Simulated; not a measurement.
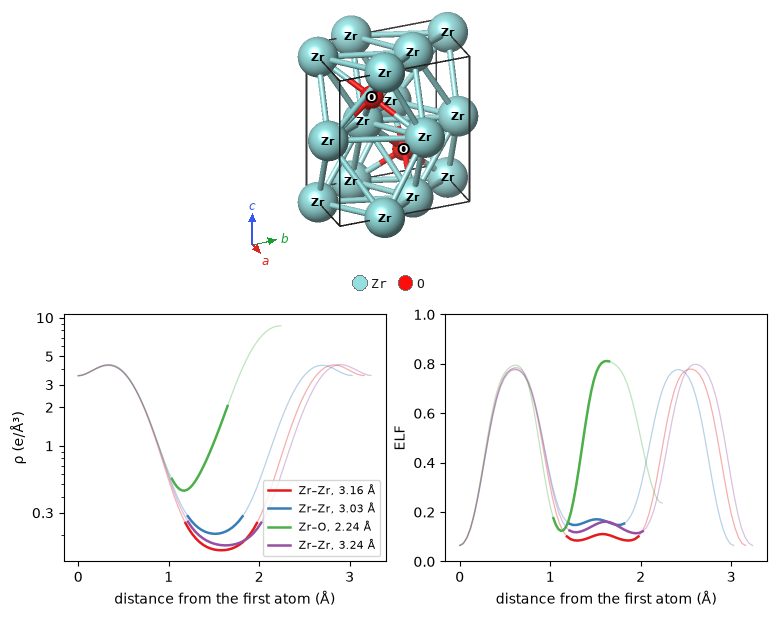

Figure 1: Zr$_{3}$O. Valence charge density (pseudo) and ELF along straight lines between neighbouring atoms. Thin, pale parts lie inside the atomic spheres. The structure is drawn too.

Space group P6₃22; changed on purpose from its base cell (shift of Zr1 along [1 0 0], its symmetry partners moved alike: +0.037 A in the relaxed cell; c/a of the conventional cell at fixed volume 0.8632); not relaxed (largest force 0.4 eV/Å); PAW files of the earlier set (soft_1).

The calculation used DFT PBEsol, scalar-relativistic, plane waves, PAW.

Core electrons are frozen (PAW), and the valence fields are smoothed inside the atomic spheres.

```cif
data_structure
_symmetry_space_group_name_H-M 'P 1'
_symmetry_Int_Tables_number 1
_cell_length_a 5.7109
_cell_length_b 5.7109
_cell_length_c 4.9297
_cell_angle_alpha 90.000
_cell_angle_beta 90.000
_cell_angle_gamma 120.000
_cell_volume 139.24
loop_
_atom_site_label
_atom_site_type_symbol
_atom_site_fract_x
_atom_site_fract_y
_atom_site_fract_z
_atom_site_occupancy
Zr1 Zr 0.34619 0.00000 0.00000 1
Zr2 Zr 0.34619 0.34619 0.50000 1
Zr3 Zr 0.00000 0.34619 0.00000 1
Zr4 Zr 0.65381 0.00000 0.50000 1
Zr5 Zr 0.65381 0.65381 0.00000 1
Zr6 Zr 0.00000 0.65381 0.50000 1
O1 O 0.33333 0.66667 0.25000 1
O2 O 0.66667 0.33333 0.75000 1
```

Question: Compare the contacts.

Answer: Zr–Zr (3.16 Å): ρ at the midpoint is about 0.15 e/Å³; the ELF is about 0.10 at the midpoint; no localised pair shows between them.
Zr–Zr (3.03 Å): ρ is about 0.21 e/Å³ halfway; the ELF is about 0.15 at the midpoint: no shared electron pair shows on this line.
Zr–O (2.24 Å): the density is about 0.46 e/Å³ at the midpoint; the ELF peaks at about 0.80 in the valence shell of O, 0.6 Å from its nucleus, and drops to about 0.10 between the two atoms; no localised pair shows between them.
Zr–Zr (3.24 Å): ρ is about 0.17 e/Å³ halfway; the ELF is about 0.15 at the midpoint; no localised pair shows between them.

The PBEsol single point behind this (8 atoms in its input) took 13 s on 4 threads of Intel Xeon Platinum 8375C (Ice Lake), with a peak memory of 0.82 GiB. Launch command: `dft run input.yaml --threads 4 --pin off --max-ram 8192MiB --backend cpu --events-out ev --progress --plain --runs-dir out`. The host was shared with other jobs. The program was a development build.
